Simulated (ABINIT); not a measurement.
# RbBr: electron bands

RbBr (space group Pm3̄m, No. 221), a = 4.126 Å. These bands were calculated in ABINIT with the LDA functional (a plane-wave cutoff of 490 eV). Dots are the computed points. Zero is the top of the valence band.

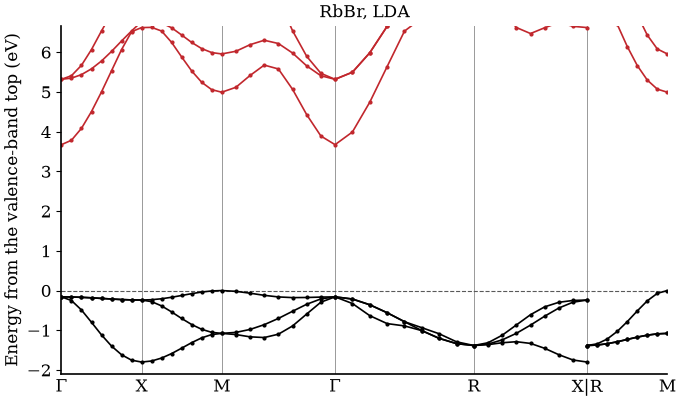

Along this path the valence-band top lies at M and the conduction-band bottom at Γ. That makes an indirect gap of 3.67 eV. Vertical transitions start at 3.83 eV, at Γ. The uppermost set of filled bands, three in number, spans 1.8 eV on these lines. LDA as a rule gives too small a gap, so the measured one is probably larger. The run leaves out spin–orbit coupling, which splits some of these bands by up to a few tenths of an eV. This is not the usual form of RbBr, which has the space group Fm3̄m.

| point | highest filled (eV) | lowest empty (eV) | difference (eV) |
| --- | --- | --- | --- |
| Γ | −0.16 | 3.67 | 3.83 |
| X | −0.24 | 6.62 | 6.86 |
| M | 0.00 | 4.99 | 4.99 |
| R | −1.38 | 7.95 | 9.33 |

Some of these levels lie outside the frame of the plot.

Measured cost of this study's runs, whether or not they are used above (ABINIT, LDA, RbBr, 2 atoms, cutoff 18 Ha), all on 4 MPI ranks of Arm Neoverse V1, shared host:

| run | k-mesh | wall time |
| --- | --- | --- |
| SCF | 6×6×6 | 5.4 s |
| bands | – | 7.1 s |

Each time is that of one step. Some steps read the files of earlier runs, which need not all be listed here.
